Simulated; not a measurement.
# Energies of collinear orders in RbFeF₃

RbFeF₃ in the cubic space group Pm3̄m, a = 4.221 Å. Several collinear patterns were run to self-consistency, and a Heisenberg model was made from the exchange couplings of one of them. Level: PBE+U, with U = 4.5 eV on Fe d.

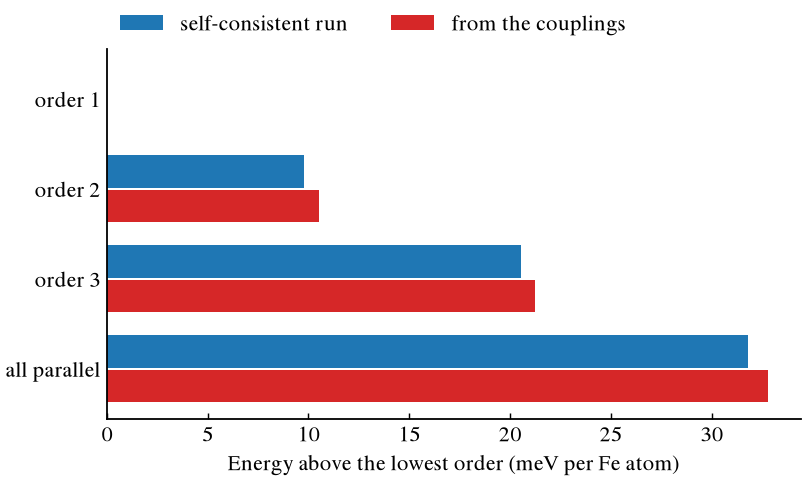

The table tells how many Fe neighbours at a given distance are antiparallel, for the strongest couplings that tell these orders apart (J in meV). Turning one neighbour from parallel to antiparallel adds 2J to the energy per atom.

| order | of 6 at 4.22 Å (J = −2.73) | of 12 at 5.97 Å (J = −0.03) | self-consistent (meV) | from couplings (meV) |
| --- | --- | --- | --- | --- |
| order 1 | 6 | 0 | 0.00 | 0.00 |
| order 2 | 4 | 8 | 9.81 | 10.5 |
| order 3 | 2 | 8 | 20.6 | 21.3 |
| all parallel | 0 | 0 | 31.8 | 32.8 |

Of the four collinear orders, order 1 is lowest, 9.81 meV under order 2. By the couplings that comes mainly from the neighbours at 4.22 Å, of which 6 point the other way in order 1 and 4 in order 2. The parallel order costs the most, 31.8 meV. Other patterns weren't tried. The couplings were taken from small rotations of the moments in the lowest state alone, yet they place the other orders to within 0.97 meV. In experiment too, the crystal is an antiferromagnet. The cell is a computed one from the Materials Project, not a measured one.

Run times and hardware (PBE+U, spin-polarised, RbFeF3, cutoff 420 eV), all on 4 threads of Intel Xeon Platinum 8259CL at 2.50GHz (Skylake/Cascade Lake), shared host:

| run | atoms | k-mesh | wall time |
| --- | --- | --- | --- |
| SCF | 5 | 6×6×6 | 78 s |
| SCF | 10 | 3×6×6 | 12 s |
| SCF | 10 | 6×6×3 | 16 s |
| SCF | 10 | 6×3×6 | 14 s |
| SCF, exchange couplings and bands, from a saved state | 10 | 3×6×6 | 16 min |

Each time is that of one step. Some steps read the files of earlier runs, which need not all be listed here.
